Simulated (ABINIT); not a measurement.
**RbBr (Pm-3m): G0W0 in ABINIT against the plane-wave cutoff**

How does the gap of RbBr (Pm-3m) converge in the plane-wave cutoff?

Main program and level: ABINIT 10.8.3; LDA and many-body steps on it, plane waves.

## 1. Starting point

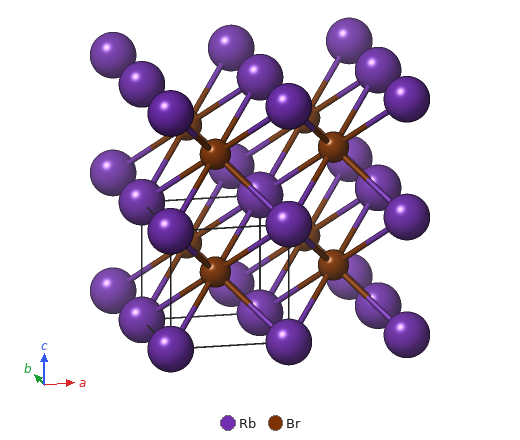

The starting structure, seen slightly off an axis (rubidium purple, bromine brown). 2×2×2 cells are drawn. Some periodic images of atoms are drawn too.

Coordinates:

```cif
data_structure
_symmetry_space_group_name_H-M 'P 1'
_symmetry_Int_Tables_number 1
_cell_length_a 4.1261
_cell_length_b 4.1261
_cell_length_c 4.1261
_cell_angle_alpha 90.000
_cell_angle_beta 90.000
_cell_angle_gamma 90.000
_cell_volume 70.24
loop_
_atom_site_label
_atom_site_type_symbol
_atom_site_fract_x
_atom_site_fract_y
_atom_site_fract_z
_atom_site_occupancy
Rb1 Rb 0.00000 0.00000 0.00000 1
Br2 Br 0.50000 0.50000 0.50000 1
```

The cell and positions are those that the Materials Project relaxed with its own functionals (PBE, PBE+U or r2SCAN), kept fixed. This is not the form that RbBr usually takes at ambient conditions.

## 2. Empty states on the mesh, 4×4×4 mesh, 130 bands

This step: ABINIT 10.8.3; DFT, LDA, plane waves, norm-conserving pseudopotentials.

The sums over transitions need many empty states on a uniform mesh; this step solves for them.

Input file run.abi:

```
acell 3*1.0 Angstrom
rprim 
  4.126077300000 0.000000000000 0.000000000000
  0.000000000000 4.126077300000 0.000000000000
  0.000000000000 0.000000000000 4.126077300000
ntypat 2
znucl 37 35
natom 2
typat 1 2
xred 
  0.000000000000 0.000000000000 0.000000000000
  0.500000000000 0.500000000000 0.500000000000
pp_dirpath "pseudos"
pseudos "Rb.upf, Br.upf"
ecut 18
ngkpt 4 4 4
nshiftk 1
shiftk 0 0 0
kptopt 1
chksymbreak 0
irdden 1
istwfk *1
nband 130
prtvol 0
optdriver 6
gwr_task "HDIAGO"
paral_kgb 0
occopt 1
indata_prefix "in"
outdata_prefix "out"
tmpdata_prefix "tmp"
```

Run with:

```console
$ OMP_NUM_THREADS=1 mpirun -n 4 abinit run.abi > log
```

Numbers of over 12 decimals in the logs are rounded to 6 here.

What it wrote:

```text
.Version 10.8.3 of ABINIT. v10.8.2 released Aug 2026.

 Symmetries : space group Pm -3 m (#221); Bravais cP (primitive cubic)
[... echo of the input left out ...]
== DATASET  1 ==================================================================
-   mpi_nproc: 4, omp_nthreads: 1 (-1 if OMP is not activated)

--- !DatasetInfo
iteration_state: {dtset: 1, }
dimensions: {natom: 2, nkpt: 10, mband: 130, nsppol: 1, nspinor: 1, nspden: 1, mpw: 1750, }
cutoff_energies: {ecut:  18.0, pawecutdg:  -1.0, }
[...]
Indirect band gap semiconductor
 Fundamental gap:     3.673 (eV)
   VBM:    -0.062 (eV) at k: [ 5.0000E-01,  5.0000E-01,  0.0000E+00]
   CBM:     3.611 (eV) at k: [ 0.0000E+00,  0.0000E+00,  0.0000E+00]
 Direct gap:         3.832 (eV) at k: [ 0.0000E+00,  0.0000E+00,  0.0000E+00]

== END DATASET(S) ==============================================================
================================================================================

 -outvars: echo values of variables after computation  --------
           etotal      0.0000000000E+00
            nband         130
             nkpt          10
          spgroup         221
 [... the other variables as echoed above ...]

 Calculation completed.
```

Wall time 15 s (4 MPI ranks of Arm Neoverse V2, shared host); peak memory 0.91 GiB.

This step gave:

| Item | Value |
| --- | --- |
| gap | 3.673 eV |
| k of the valence top | 0.5, 0.5, 0 |
| k of the conduction bottom | 0, 0, 0 |
| least direct gap | 3.832 eV |
| k points computed | 10 |
| lowest point of the top converged band, above the valence top | 72.8662 eV |

On this mesh the gap is 3.673 eV.

The density comes from a self-consistent run that is not shown.

## 3. Empty states on the mesh, 4×4×4 mesh, 44 bands

Changes to run.abi since step 2:

```diff
@@ -14,3 +14,3 @@
 pseudos "Rb.upf, Br.upf"
-ecut 18
+ecut 11
 ngkpt 4 4 4
@@ -22,3 +22,3 @@
 istwfk *1
-nband 130
+nband 44
 prtvol 0
```

What it wrote:

```text
[banner, memory and clock lines left out]
.Version 10.8.3 of ABINIT. v10.8.2 released Aug 2026.

 Symmetries : space group Pm -3 m (#221); Bravais cP (primitive cubic)
[... echo of the input left out ...]
== DATASET  1 ==================================================================
-   mpi_nproc: 4, omp_nthreads: 1 (-1 if OMP is not activated)

--- !DatasetInfo
iteration_state: {dtset: 1, }
dimensions: {natom: 2, nkpt: 10, mband: 44, nsppol: 1, nspinor: 1, nspden: 1, mpw: 840, }
cutoff_energies: {ecut:  11.0, pawecutdg:  -1.0, }
[...]
Integrated=    1.6000E+01

 === KS gaps after direct diagonalization ===
 Indirect band gap semiconductor
 Fundamental gap:     3.781 (eV)
   VBM:    -0.038 (eV) at k: [ 5.0000E-01,  5.0000E-01,  0.0000E+00]
   CBM:     3.743 (eV) at k: [ 0.0000E+00,  0.0000E+00,  0.0000E+00]
 Direct gap:         3.927 (eV) at k: [ 0.0000E+00,  0.0000E+00,  0.0000E+00]

== END DATASET(S) ==============================================================

 -outvars: echo values of variables after computation  --------
           etotal      0.0000000000E+00
            nband          44
             nkpt          10
          spgroup         221
 [... the other variables as echoed above ...]

 Calculation completed.
```

Elapsed: 3.6 s, on 4 MPI ranks; peak memory 0.27 GiB; 14 s of CPU time.

Numbers from this step:

| Quantity | Value |
| --- | --- |
| gap | 3.781 eV |
| k of the valence top | 0.5, 0.5, 0 |
| k of the conduction bottom | 0, 0, 0 |
| least direct gap | 3.927 eV |
| k points computed | 10 |
| lowest point of the top converged band, above the valence top | 26.41 eV |

On this mesh the gap is 3.781 eV.

## 4. Empty states on the mesh, 4×4×4 mesh, 44 bands

Changes to run.abi since step 3:

```diff
@@ -14,3 +14,3 @@
 pseudos "Rb.upf, Br.upf"
-ecut 11
+ecut 14
 ngkpt 4 4 4
```

What it wrote:

```text
[banner, memory and clock lines left out]
.Version 10.8.3 of ABINIT. v10.8.2 released Aug 2026.

 Symmetries : space group Pm -3 m (#221); Bravais cP (primitive cubic)
[... echo of the input left out ...]
== DATASET  1 ==================================================================
-   mpi_nproc: 4, omp_nthreads: 1 (-1 if OMP is not activated)

--- !DatasetInfo
iteration_state: {dtset: 1, }
dimensions: {natom: 2, nkpt: 10, mband: 44, nsppol: 1, nspinor: 1, nspden: 1, mpw: 1213, }
cutoff_energies: {ecut:  14.0, pawecutdg:  -1.0, }
[...]
Integrated=    1.6000E+01

 === KS gaps after direct diagonalization ===
 Indirect band gap semiconductor
 Fundamental gap:     3.680 (eV)
   VBM:    -0.056 (eV) at k: [ 5.0000E-01,  5.0000E-01,  0.0000E+00]
   CBM:     3.624 (eV) at k: [ 0.0000E+00,  0.0000E+00,  0.0000E+00]
 Direct gap:         3.839 (eV) at k: [ 0.0000E+00,  0.0000E+00,  0.0000E+00]

== END DATASET(S) ==============================================================

 -outvars: echo values of variables after computation  --------
           etotal      0.0000000000E+00
            nband          44
             nkpt          10
          spgroup         221
 [... the other variables as echoed above ...]

 Calculation completed.
```

Elapsed: 6.7 s, on 4 MPI ranks; peak memory 0.53 GiB.

This step gave:

```yaml
gap: 3.680 eV
k_of_the_valence_top: 0.5, 0.5, 0
k_of_the_conduction_bottom: 0, 0, 0
least_direct_gap: 3.839 eV
k_points_computed: 10
lowest_point_of_the_top_converged_band_above_the_valence_top: 26.41 eV
```

On this mesh the gap is 3.680 eV.

## 5. Empty states on the mesh, 4×4×4 mesh, 40 bands

Changes to run.abi since step 4:

```diff
@@ -14,3 +14,3 @@
 pseudos "Rb.upf, Br.upf"
-ecut 14
+ecut 22
 ngkpt 4 4 4
@@ -20,10 +20,10 @@
 chksymbreak 0
+iscf -2
 irdden 1
 istwfk *1
-nband 44
+nband 40
+nbdbuf 4
+tolwfr 1e-09
+nstep 60
 prtvol 0
-optdriver 6
-gwr_task "HDIAGO"
-paral_kgb 0
-occopt 1
 indata_prefix "in"
```

What it wrote:

```text
.Version 10.8.3 of ABINIT. v10.8.2 released Aug 2026.

 Symmetries : space group Pm -3 m (#221); Bravais cP (primitive cubic)
[... echo of the input left out ...]
== DATASET  1 ==================================================================
-   mpi_nproc: 4, omp_nthreads: 1 (-1 if OMP is not activated)

--- !DatasetInfo
iteration_state: {dtset: 1, }
dimensions: {natom: 2, nkpt: 10, mband: 40, nsppol: 1, nspinor: 1, nspden: 1, mpw: 2360, }
cutoff_energies: {ecut:  22.0, pawecutdg:  -1.0, }
[...]
0.60892    0.72505    0.79239    0.87116    0.87116    0.94951    0.94951    0.94951
   1.05219    1.05219    1.12450    1.13390    1.13390    1.13390    1.20025    1.20025
 prteigrs : prtvol=0 or 1, do not print more k-points.

== END DATASET(S) ==============================================================
================================================================================

 -outvars: echo values of variables after computation  --------
            nband          40
             nkpt          10
          spgroup         221
 [... the other variables as echoed above ...]

 Calculation completed.
```

Elapsed: 6.7 s, on 4 MPI ranks; peak memory 0.25 GiB.

Numbers from this step:

| Item | Value |
| --- | --- |
| gap | 3.674 eV |
| k of the valence top | 0.5, 0.5, 0 |
| k of the conduction bottom | 0, 0, 0 |
| least direct gap | 3.832 eV |
| k points computed | 10 |
| lowest point of the top converged band, above the valence top | 26.40 eV |

On this mesh the gap is 3.674 eV.

## 6. Screening, 4×4×4 mesh, 36 bands, screening to 106.1 eV

The RPA dielectric matrix is built and inverted for each q.

This step: RPA screening on LDA, plane waves, norm-conserving pseudopotentials.

Changes to run.abi since step 5:

```diff
@@ -14,3 +14,3 @@
 pseudos "Rb.upf, Br.upf"
-ecut 22
+ecut 11
 ngkpt 4 4 4
@@ -20,10 +20,11 @@
 chksymbreak 0
-iscf -2
-irdden 1
 istwfk *1
-nband 40
-nbdbuf 4
-tolwfr 1e-09
-nstep 60
-prtvol 0
+occopt 1
+irdwfk 1
+optdriver 3
+nband 36
+ecuteps 3.9
+inclvkb 2
+awtr 1
+symchi 1
 indata_prefix "in"
```

What it wrote:

```text
.Version 10.8.3 of ABINIT. v10.8.2 released Aug 2026.

 Symmetries : space group Pm -3 m (#221); Bravais cP (primitive cubic)
[... echo of the input left out ...]
== DATASET  1 ==================================================================
-   mpi_nproc: 4, omp_nthreads: 1 (-1 if OMP is not activated)

--- !DatasetInfo
iteration_state: {dtset: 1, }
dimensions: {natom: 2, nkpt: 10, mband: 36, nsppol: 1, nspinor: 1, nspden: 1, mpw: 840, }
cutoff_energies: {ecut:  11.0, pawecutdg:  -1.0, }
electrons: {nelect:   1.60000000E+01, charge:   0.00000000E+00, occopt:   1.00000000E+00, tsmear:   1.00000000E-02, }

 SCREENING: Calculation of the susceptibility and dielectric matrices

 Based on a program developped by R.W. Godby, V. Olevano, G. Onida, and L. Reining.
 Incorporated in ABINIT by V. Olevano, G.-M. Rignanese, and M. Torrent.
.Using double precision arithmetic ; gwpc =  8

[... cell and pseudopotentials left out ...]
--------------------------------------------------------------------------------

 ==== K-mesh for the wavefunctions ====
 Number of points in the irreducible wedge :    10
[... list of points left out ...]
 Together with 48 symmetry operations and time-reversal symmetry
 yields    64 points in the full Brillouin Zone.

 ==== Q-mesh for the screening function ====
 Number of points in the irreducible wedge :    10
[... list of points left out ...]
 Together with 48 symmetry operations and time-reversal symmetry
 yields    64 points in the full Brillouin Zone.

 setmesh: FFT mesh size selected  =    20x   20x   20
          total number of points  =         8000

 vcoul_init : cutoff-mode = AUXILIARY_FUNCTION
 q-points for optical limit:   1
     1)      0.000010    0.000020    0.000030

- screening: taking advantage of time-reversal symmetry
- Maximum band index for partially occupied states nbvw = 8
- Remaining bands to be divided among processors   nbcw = 28
- Number of bands treated by each node ~7

 Number of electrons calculated from density =   16.0000; Expected =   16.0000
 average of density, n =  0.033753
 r_s =    1.9196
 omega_plasma =   17.7219 [eV]

 calculating chi0 at frequencies [eV] :
  1    0.000000E+00    0.000000E+00
  2    0.000000E+00    1.772194E+01

--------------------------------------------------------------------------------
  q-point number  1        q = ( 0.000000, 0.000000, 0.000000) [r.l.u.]
--------------------------------------------------------------------------------
[... chi0 elements left out ...]
 For q-point:  0.000010 0.000020 0.000030
  dielectric constant =   2.8465
  dielectric constant without local fields =   3.3793

  Average fulfillment of the sum rule on Im[epsilon] for q-point    1 :     54.07  [%]
[... wings left out ...]
  q-point number  2        q = ( 0.250000, 0.000000, 0.000000) [r.l.u.]
--------------------------------------------------------------------------------
[... chi0 elements left out ...]
  Average fulfillment of the sum rule on Im[epsilon] for q-point    2 :     80.59  [%]

 [... 8 further q-points ...]
```

The job ended after 4 s (4 MPI ranks; peak memory 0.33 GiB; 15 s of CPU time).

Numbers from this step:

```yaml
eps_infinity_with_local_fields_on_this_mesh_along_the_program_s_q_direction: 2.846
the_same_without_local_fields: 3.379
plasma_frequency: 17.72 eV
plane_waves_in_the_screening_matrix: 179
```

Local fields lower ε∞ by 16 %. On a Γ-centred mesh this coarse the value itself is usually too large, while a short band sum pulls it down.

## 7. 11 Ha

This step: G0W0 on LDA, plane waves, norm-conserving pseudopotentials.

Changes to run.abi since step 6:

```diff
@@ -23,8 +23,17 @@
 irdwfk 1
-optdriver 3
+optdriver 4
 nband 36
+gwcalctyp 0
+ecutsigx 11
+symsigma 1
+nkptgw 2
+kptgw 
+  0.5000000000 0.5000000000 0.0000000000
+  0.0000000000 0.0000000000 0.0000000000
+bdgw 
+  6 10
+  6 11
 ecuteps 3.9
-inclvkb 2
-awtr 1
-symchi 1
+irdscr 1
+ppmodel 1
 indata_prefix "in"
```

What it wrote:

```text
.Version 10.8.3 of ABINIT. v10.8.2 released Aug 2026.

 Symmetries : space group Pm -3 m (#221); Bravais cP (primitive cubic)
[... echo of the input left out ...]
== DATASET  1 ==================================================================
-   mpi_nproc: 4, omp_nthreads: 1 (-1 if OMP is not activated)

--- !DatasetInfo
iteration_state: {dtset: 1, }
dimensions: {natom: 2, nkpt: 10, mband: 36, nsppol: 1, nspinor: 1, nspden: 1, mpw: 840, }
cutoff_energies: {ecut:  11.0, pawecutdg:  -1.0, }
electrons: {nelect:   1.60000000E+01, charge:   0.00000000E+00, occopt:   1.00000000E+00, tsmear:   1.00000000E-02, }

 SIGMA: Calculation of the GW corrections

 Based on a program developped by R.W. Godby, V. Olevano, G. Onida, and L. Reining.
 Incorporated in ABINIT by V. Olevano, G.-M. Rignanese, and M. Torrent.
.Using double precision arithmetic ; gwpc =  8

[... cell and pseudopotentials left out ...]
--------------------------------------------------------------------------------

 ==== K-mesh for the wavefunctions ====
 Number of points in the irreducible wedge :    10
[... list of points left out ...]
 Together with 48 symmetry operations and time-reversal symmetry
 yields    64 points in the full Brillouin Zone.

 ==== Q-mesh for screening function ====
 Number of points in the irreducible wedge :    10
[... list of points left out ...]
 Together with 48 symmetry operations and time-reversal symmetry
 yields    64 points in the full Brillouin Zone.

 vcoul_init : cutoff-mode = AUXILIARY_FUNCTION
 q-points for optical limit:   1
     1)      0.000010    0.000020    0.000030
 setmesh: FFT mesh size selected  =    24x   24x   24
          total number of points  =        13824

 Number of electrons calculated from density =   16.0000; Expected =   16.0000
 average of density, n =  0.033753
 r_s =    1.9196
 omega_plasma =   17.7219 [eV]

 === KS Band Gaps ===
  >>>> For spin  1
   Minimum direct gap =   3.9271 [eV], located at k-point      :   0.0000  0.0000  0.0000
   Fundamental gap    =   3.7814 [eV], Top of valence bands at :   0.5000  0.5000  0.0000
                                       Bottom of conduction at :   0.0000  0.0000  0.0000
 SIGMA fundamental parameters:
 PLASMON POLE MODEL  1
 number of plane-waves for SigmaX                  799
 number of plane-waves for SigmaC and W            179
 number of plane-waves for wavefunctions           799
 number of bands                                    36
 number of independent spin polarizations            1
 number of spinorial components                      1
 number of k-points in IBZ                          10
 number of q-points in IBZ                          10
 number of symmetry operations                      48
 number of k-points in BZ                           64
 number of q-points in BZ                           64
 number of frequencies for dSigma/dE                 9
 frequency step for dSigma/dE [eV]                0.25
 number of omega for Sigma on real axis              0
 max omega for Sigma on real axis  [eV]           0.00
 zcut for avoiding poles [eV]                     0.10

 EPSILON^-1 parameters (SCR file):
 dimension of the eps^-1 matrix on file            179
 dimension of the eps^-1 matrix used               179
 number of plane-waves for wavefunctions           799
 number of bands                                    36
 number of q-points in IBZ                          10
 number of frequencies                               2
 number of real frequencies                          1
 number of imag frequencies                          1

 matrix elements of self-energy operator (all in [eV])

 Perturbative Calculation

--- !SelfEnergy_ee
iteration_state: {dtset: 1, }
kpoint     : [   0.500,    0.500,    0.000, ]
spin       : 1
KS_gap     :    5.022
QP_gap     :    7.590
Delta_QP_KS:    2.568
data: !SigmaeeData |
     Band     E0 <VxcDFT>   SigX SigC(E0)      Z dSigC/dE  Sig(E)    E-E0       E
        6  -1.120 -11.991 -16.082   2.574   0.807  -0.239 -13.216  -1.225  -2.345
        7  -1.120 -11.991 -16.082   2.574   0.807  -0.239 -13.216  -1.225  -2.345
        8  -0.038 -12.729 -16.525   2.500   0.812  -0.231 -13.782  -1.053  -1.091
        9   4.984  -7.758  -3.273  -2.724   0.861  -0.162  -6.243   1.515   6.498
       10   5.903  -8.407  -3.761  -2.670   0.859  -0.164  -6.710   1.697   7.601

--- !SelfEnergy_ee
iteration_state: {dtset: 1, }
kpoint     : [   0.000,    0.000,    0.000, ]
spin       : 1
KS_gap     :    3.927
QP_gap     :    6.373
Delta_QP_KS:    2.446
data: !SigmaeeData |
     Band     E0 <VxcDFT>   SigX SigC(E0)      Z dSigC/dE  Sig(E)    E-E0       E
        6  -0.184 -12.629 -16.454   2.495   0.812  -0.231 -13.709  -1.081  -1.265
        7  -0.184 -12.629 -16.454   2.495   0.812  -0.231 -13.709  -1.081  -1.265
        8  -0.184 -12.629 -16.454   2.495   0.812  -0.231 -13.709  -1.081  -1.265
        9   3.743  -7.929  -3.587  -2.754   0.860  -0.163  -6.564   1.365   5.108
       10   5.264  -7.816  -3.319  -2.659   0.860  -0.162  -6.234   1.581   6.845
       11   5.264  -7.816  -3.319  -2.659   0.860  -0.162  -6.234   1.581   6.845

== END DATASET(S) ==============================================================
================================================================================

 -outvars: echo values of variables after computation  --------
           etotal      0.0000000000E+00
            nband          36
             nkpt          10
          spgroup         221
 [... the other variables as echoed above ...]

 Calculation completed.
```

Wall time 3.6 s (4 MPI ranks); peak memory 0.38 GiB.

This step gave:

- G0W0 gap on the points computed: 6.199 eV
- starting gap on the mesh: 3.781 eV
- k of the valence top: 0.5, 0.5, 0
- k of the conduction bottom: 0, 0, 0
- Z at the valence top: 0.812
- Z at the conduction bottom: 0.86
- least direct G0W0 gap on the computed points: 6.373 eV

[end of part 1 of 2]

[Paths, hosts, dates, memory and timing lines, banners, echoed tables and standing remarks are left out of the program output.]

[Logs are printed without paths, hosts, clocks, repeated set-up lines and the standing remarks that a program may print on its own settings, such as how far it seeks lower states.]

[Runs of the session that timed out or met a known fault of the program may be left out.]

[Hosts, paths, dates, database ids (printed as entryN), source tags and the programs' standing remarks are cut or masked in the printed files.]

[G0W0 gaps are taken among the corrected bands and points alone; a level outside them can change the order at an edge.]

[Where the unnamed code stands beside ABINIT at settings called matched, ABINIT's density can come from a denser mesh and the files from another edition; pairs whose starting gaps differed by over 0.03 eV were left out, so agreement reads better than it is.]
